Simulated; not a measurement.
# GaN (P6_3mc): V_Ga-H, q = 0, part 2 of 2

One charge state (0) of a complex in GaN (P6_3mc), run in a cell of 72 host atoms with 1 Ga taken out and 1 H put in.

Plane-wave PAW DFT, r2SCAN; relaxation and single points of a defect supercell.

So far. Step 2 (Relaxation, r2SCAN): Neighbours of the added atoms: H72: N42 1.03, Ga41 2.46, Ga40 2.46 Å.

### Step 3. Levels and charges at this geometry

Level of this step: plane-wave PAW DFT, r2SCAN; single point of a neutral defect supercell on the structure relaxed with r2SCAN; PAW set soft_1.

The relaxed structure is kept and the sampling changed to a 2×2×2 shifted mesh. This run also reports how far each state near the gap is spread.

The sampling is now a 2×2×2 shifted mesh.

Contents of q0.point/input.yaml:

```yaml
crystal:
  checkpoint: "../q0.relax.run"
  host: checkpoint
basis:
  ecutwfc: 500
  xc_grid: 2
hamiltonian:
  xc: r2scan
  pseudopotentials: { kind: paw, paw: { folder: soft_1 } }
kpoints:
  mp_grid: { grid: [2, 2, 2], shift: [0.5, 0.5, 0.5] }
scf:
  occupations: { method: fermi_dirac, width: 0.01 }
  max_iter: 80
output:
  forces: true
  eigenvalues: true
  charged_corrections:
    epsilon: [5.83, 5.83, 6.02]
    static_epsilon: [10.1, 10.1, 11.19]
    defect_position: [0.444444, 0.555556, 0.499553]
  eigenstates: { localisation: true }
  populations: true
  band_densities: [{ bands: [v1, v1] }, { bands: [c1, c1] }]
  write_density: true
  write_potential: true
  volumetric_format: npy
checkpoint:
  read: "../q0.relax.run"
  write: "../q0.point.run"
  compress: false
  write_wavefunctions: false
  write_every: 100000
```

Launch:

```
> dft run input.yaml --threads 4 --pin off --max-ram 15073MiB --backend cpu --events-out ev --progress --plain --runs-dir out
```

Numbers of over 12 decimals in the logs are rounded to 6 here.

The log of the run:

```text
[...]
crystal.checkpoint: the structure is that of <dir>, a `relax` run, at its step 6: its result, under r2scan at a charge of 0 e; 72 atoms read, 0 with a starting moment; crystal.structure_sha256 for this input is
[...]
Crystal: 72 atoms, lattice volume = 818.845 Å³
Basis set: ecut = 500 eV, 20899 PW (Γ), exchange–correlation on 144×144×160 points (8 copies of the dense FFT grid, shifted against one another)
Bands: 390, of which v1, the nominal top of the filled ones, is band 318 counted from 1 (317 counted from 0)
Symmetry: 1 space group operations
[...]
k-points: 4 of 8 (time reversal used)
[...]
Stability of the state it starts from, as read at its close in the unpolarized treatment: not read negative (Ritz values of 1 − χ₀K, real part plus size of imaginary part, from 1.2 to 1.3, by its mixing steps under no symmetry)
[...]
SCF iter  11: F=-146570.140095 eV  HF=-146570.140095 eV  |F-HF|=1.46e-8  |Δ(HF+E_count)|=   4.46e-8  Δρ=2.17e-6  dr2=3.98e-8  dr2_τ=2.82e-9  ethr=1.57e-11  ⟨swp⟩=6.0  Hψ=9368  notcnv=0
SCF 1 converged in 11 iterations: F = -146570.140095 eV  dr2 = 3.98e-8
[...]
SCF converged after 11 iterations
Free energy (F): -146570.140095 eV
[...]
Internal energy: -146570.139979 eV  (E = F + TS)
E sigma→0 (E₀):  -146570.140037 eV
Entropy (-TS):   -0.000116 eV (-0.002 meV/atom)
Fermi energy:    9.206452 eV
[...]
--- Forces (eV/Å), atoms counted from 1 ---
  atom   1  Ga     0.02665884     0.00552281     0.01543263
  atom   2  Ga     0.03693442    -0.02581604     0.02651561
  [... 7 atoms left out ...]
  atom  10  Ga    -0.00625274    -0.05175912    -0.02191556
  atom  11  N     -0.02533146     0.03396212     0.02323678
  [... 1 atom left out ...]
  atom  13  Ga     0.07008208     0.04724892     0.00569124
  [... 20 atoms left out ...]
  atom  34  N      0.04887308    -0.06281556    -0.06043037
  [... 1 atom left out ...]
  atom  36  Ga     0.00631797     0.01118008    -0.00673078
  [... 2 atoms left out ...]
  atom  39  N     -0.06909640     0.01278551     0.03401872
  [... 2 atoms left out ...]
  atom  42  N     -0.02504277    -0.05427505     0.00539601
  [... 1 atom left out ...]
  atom  44  Ga    -0.01309850    -0.04152323     0.01095585
  [... 12 atoms left out ...]
  atom  57  Ga    -0.00634290    -0.05272895    -0.01776201
  [... 14 atoms left out ...]
  atom  72  H      0.03371499     0.05115264    -0.00735089
  max |Σ_I F_I| component: 4.02e-3 eV/Å
--- Band table (eV) ---
[...]
[... further k-points left out ...]
--- Löwdin populations: 72 sites ---
  site symbol       q [e]
     0     Ga     12.1498
     1     Ga     12.1451
  [... 7 atoms left out ...]
     9     Ga     12.1524
    10      N      5.7152
  [... 1 atom left out ...]
    12     Ga     12.1476
  [... 20 atoms left out ...]
    33      N      5.7088
  [... 1 atom left out ...]
    35     Ga     12.1477
  [... 2 atoms left out ...]
    38      N      5.7359
  [... 2 atoms left out ...]
    41      N      5.7754
  [... 1 atom left out ...]
    43     Ga     12.1559
  [... 12 atoms left out ...]
    56     Ga     12.1527
  [... 14 atoms left out ...]
    71      H      0.6838
  spilling = 0.001811 (of n_electrons = 636.000000)
--- Band densities, each state counted as filled ---
  window                                       electrons  max residual (eV)  cut levels
  bands: [v1, v1]                               2.000000             2.3e-9           0
  bands: [c1, c1]                               2.000000             1.2e-5           0
```

Run time: 3 min. Hardware: 4 threads of Arm Neoverse V2, shared host; peak memory 7.1 GiB; 12 min of CPU time.

In the SCF lines HF is the Harris–Foulkes energy and dr2 the Hartree energy of the density residual, in eV; the loop may stop once dr2 is under the threshold and the program's other checks hold. Hψ counts applications of the Hamiltonian.

Under r2SCAN at a 2×2×2 shifted mesh the largest force component on this structure is 0.11 eV/Å, so it isn't at rest in these settings.

From eigenstates.tsv, first k-point; energies on the run's zero. The participation number counts the atoms that a state is spread over, of 72; bands count from 0.

```
spin  band  energy (eV)  occupation  participation  largest share on  share
both   312        8.519        2.00           40.5                N3   0.04
both   313        8.544        2.00           45.1               N63   0.04
both   314        8.603        2.00           35.6               N34   0.08
both   315        8.750        2.00           40.5               N34   0.07
both   316        8.795        2.00           38.5               N11   0.09
both   317        9.105        2.00            8.1               N39   0.28
both   318        9.284        0.00            7.8               N34   0.25
both   319       13.077        0.00           68.5               N24   0.02
both   320       13.841        0.00           60.4               N62   0.03
both   321       13.904        0.00           59.5               N35   0.04
both   322       14.151        0.00           63.1              Ga52   0.03
```

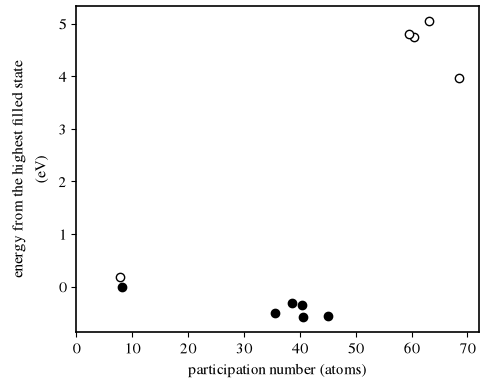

States next to the filling edge at the first k-point: energy against spread. Filled marks are occupied, open marks empty.

Under r2SCAN at the first k-point of a 2×2×2 shifted mesh, the highest filled state is spread over 8 of 72 atoms, and the lowest empty one, 0.18 eV above it, is spread over 8 of 72 atoms.

Valence electrons by atom (Löwdin), nearest atoms first, with the excess over far atoms of the same element, which can also hold differences between inequivalent host sites (the log counts sites from 0):

| atom | distance from the centre (Å) | electrons | excess |
| --- | --- | --- | --- |
| H72 | 0.97 | 0.684 | - |
| N42 | 2.00 | 5.775 | -0.038 |
| N39 | 2.09 | 5.736 | -0.078 |
| N34 | 2.11 | 5.709 | -0.105 |
| N11 | 2.14 | 5.715 | -0.098 |
| Ga13 | 3.15 | 12.148 | -0.001 |
| Ga36 | 3.16 | 12.148 | 0.000 |
| Ga44 | 3.16 | 12.156 | 0.008 |

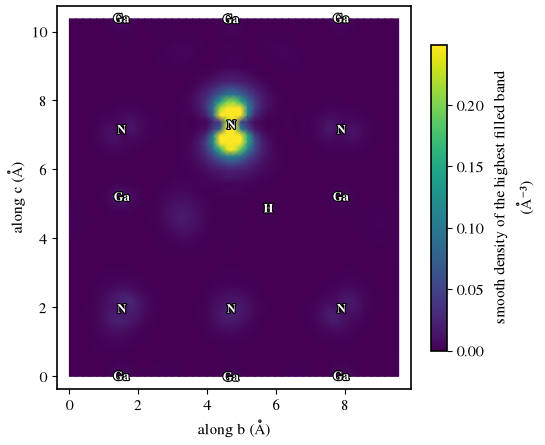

Smooth density of the highest filled band in the bc plane at fractional x = 0.444, through the centre, with atoms of Ga and N and H within 0.45 Å of it.

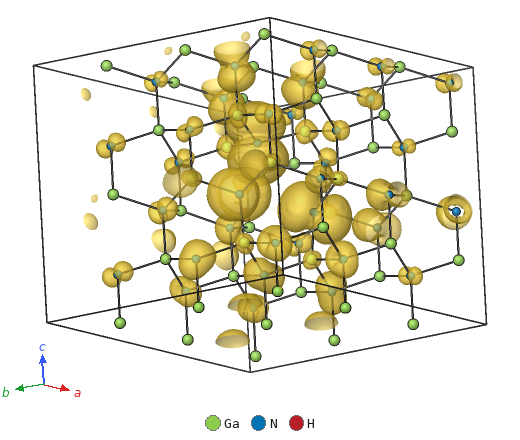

Surface of smooth density of the highest filled band = 0.0068 Å⁻³, which holds about 70 % of the integral of its size.

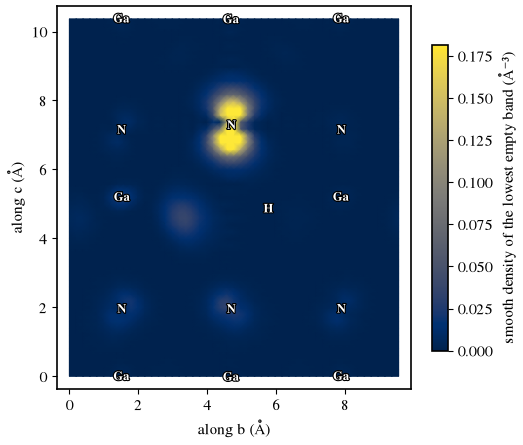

Smooth density of the lowest empty band in the bc plane at fractional x = 0.444, through the centre, with atoms of Ga and N and H within 0.45 Å of it.

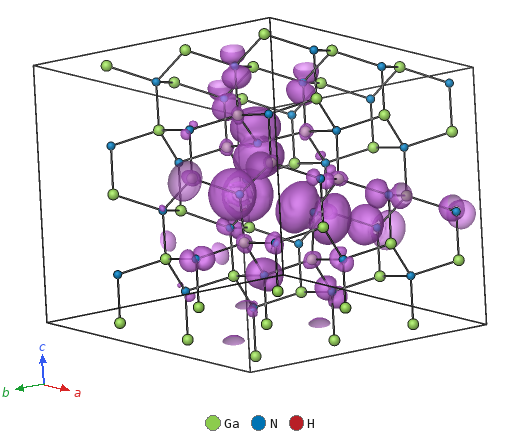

Surface of smooth density of the lowest empty band = 0.011 Å⁻³, which holds about 70 % of the integral of its size.

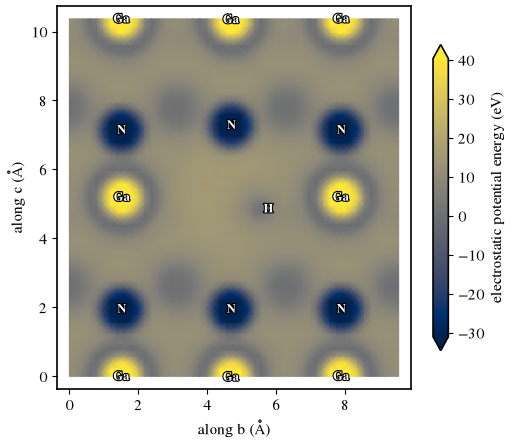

Electrostatic potential energy in the bc plane at fractional x = 0.444, through the centre, with atoms of Ga and N and H within 0.45 Å of it. With pseudopotentials it is smooth inside the atoms' cores, unlike the true potential.

### Step 4. Summary of results

| Property | Result |
| --- | --- |
| charge | 0 |
| total moment | none, the run has no spin polarisation |
| energy over the lowest state of this charge, uncorrected | 0.56 eV |
| energy gained in the first finished relaxation of this state as set up | 2.02 eV, from the start as set up |
| largest displacement from the places given at the start | 0.19 Å |
| atoms nearest to the centre | H 0.97, N 2.00, N 2.09, N 2.11, N 2.14, Ga 3.15, Ga 3.16, Ga 3.16, Ga 3.17, Ga 3.17, Ga 3.17, Ga 3.17, Ga 3.17, Ga 3.18 Å |
| highest filled state at the first k-point | spread over 8 of 72 atoms |
| lowest empty state at the first k-point | 0.18 eV above it, spread over 8 of 72 atoms |

At charge 0 the cell relaxes by 2.02 eV from its start (a figure that depends in part on that start) in its first finished relaxation; after the last one (r2SCAN) atoms stand up to 0.19 Å from the places given at the start; at the first k-point the highest filled state is spread over 8 of 72 atoms and the lowest empty one lies 0.18 eV above it. place-levels (r2SCAN) holds charge 0 at 2 μB (lowest) and 0 μB (0.56 eV over the lowest), and puts (+1/0) at 0.04 eV and (0/−1) at 0.80 eV above the valence top, with a gap of 2.35 eV. Another run of this charge, with another spin or start, lies 0.56 eV lower under r2SCAN at a 2×2×2 shifted mesh, so this is not the ground state. The energy fell by 2.025 eV from the randomly displaced start; against the sites as typed, N11 ends farthest off, by 0.19 Å, once the mean shift is taken out. Limits: r2SCAN makes the gap too small and tends to spread out bound carriers; force components of up to 0.11 eV/Å remain in a run at the final settings.

[Logs are printed without paths, hosts, clocks, repeated set-up lines and the standing remarks that a program may print on its own settings, such as how far it seeks lower states.]

[Hosts, paths, dates, database ids (printed as entryN), source tags and the programs' standing remarks are cut or masked in the printed files.]

[A defect's name tells the site on which it was built; relaxed atoms can leave that site.]

[For some hosts the program warned that the k-mesh of the response run may be too coarse for force constants and the static dielectric constant; such warnings are not shown here.]
